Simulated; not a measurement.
# Which phonons couple to the electrons of Y

Y (space group P6₃/mmc, No. 194), a = 3.658 Å and c = 5.668 Å. Computed with PBE: phonons by linear response on 6 × 6 × 3 wavevectors and couplings interpolated to a 36 × 36 × 20 mesh, at the computed lattice constants.

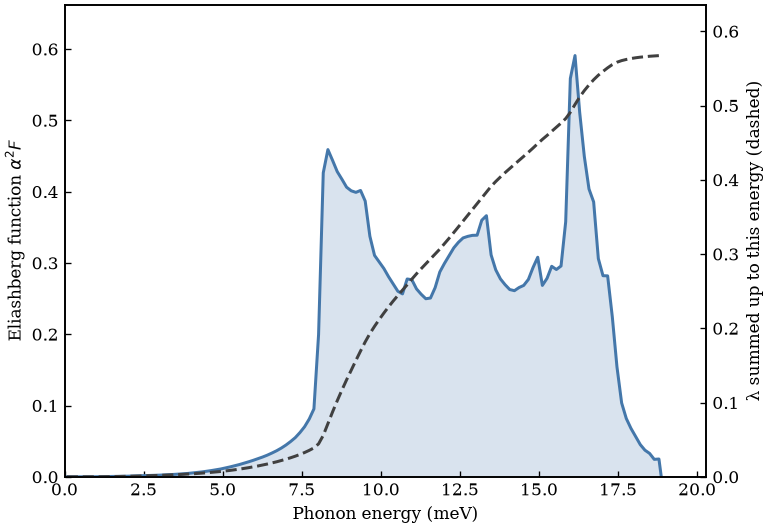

α²F counts the phonons at each energy, weighted by how strongly they scatter electrons at the Fermi level; λ is twice the integral of α²F(ω)/ω. The dashed line ends at λ = 0.57. Phonons under 11.4 meV supply half of it. The logarithmic mean of the phonon energies, weighted by the coupling, is 11.2 meV. With μ* = 0.1 for the Coulomb repulsion the Allen–Dynes formula turns these numbers into a superconducting transition near 3 K, an estimate that depends strongly on λ and μ*.

Cost of the run (DFPT phonons and electron-phonon coupling, PBE, Y, 2 atoms, k-mesh 18×18×9, cutoff 420 eV, q-mesh 6×6×3, dense mesh 36×36×20): 4.4 min of wall time on 1 × NVIDIA GB200 (shared by up to 2 runs) with 16 threads of Arm Neoverse V2, shared host.
